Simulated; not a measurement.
# Fe₃Ge: magnetic order against temperature

Fe₃Ge, hexagonal, space group P6₃/mmc (No. 194); a = 5.169 Å and c = 4.222 Å. Classical Heisenberg spins (384 of them), simulated by Monte Carlo with exchange couplings computed with PBEsol.

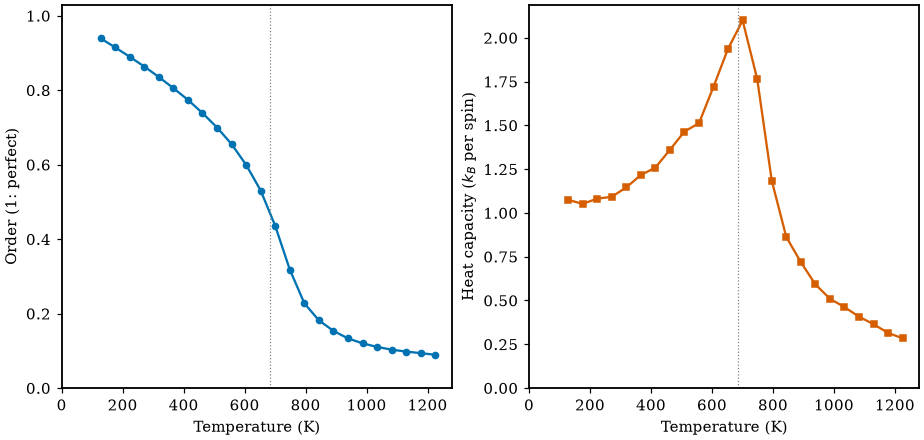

The heat capacity peaks near 684 K, where the ferromagnetic order breaks down; the grid of temperatures makes this uncertain by some 48 K. Mean-field theory with the same couplings puts the transition at 1059 K, about 50 % higher, because it leaves out the fluctuations of neighbouring spins. Couplings and temperature belong to the order that was computed; the real material may order differently. Above the peak a little order remains because the simulated piece of crystal is finite, and the scatter of the points is statistical. Towards low temperature the heat capacity tends to one k_B per spin, not to zero: the spins are classical vectors.

Run time: 31 min on 8 threads of Arm Neoverse V2, shared host (SCF, exchange couplings and bands, from a saved state, PBEsol, spin-polarised, Fe3Ge, 8 atoms, k-mesh 8×8×10, cutoff 420 eV). The earlier runs whose files it reads are not counted.
